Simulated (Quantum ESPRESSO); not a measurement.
# Atoms in OsTe₂

OsTe₂ in the cubic space group Pa3̄, with a = 6.385 Å. The picture shows the structure after relaxing cell and atoms with LDA in Quantum ESPRESSO.

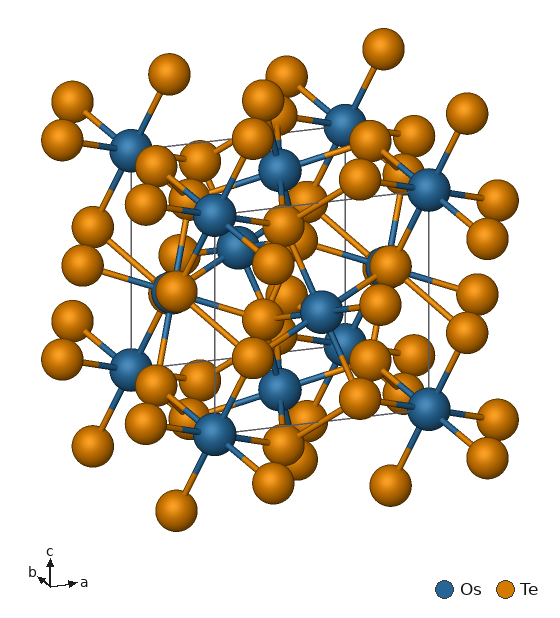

The frame is the conventional cell. Atoms beyond the cell are drawn where they complete the neighbours of those inside.

**How many Te atoms surround each Os, and how are they arranged?** Six Te, at the corners of an octahedron, 2.64 Å away.

**And seen from Te: to which atoms is it bound?** To three Os and one Te.

The run (Quantum ESPRESSO's pw.x, cell relaxation, LDA, Te2Os, 12 atoms, k-mesh 4×4×4, cutoff 612.3 eV) took 8 min on 4 MPI ranks of Arm Neoverse V1, shared host.

[This study's Quantum ESPRESSO runs used version 7.5.]
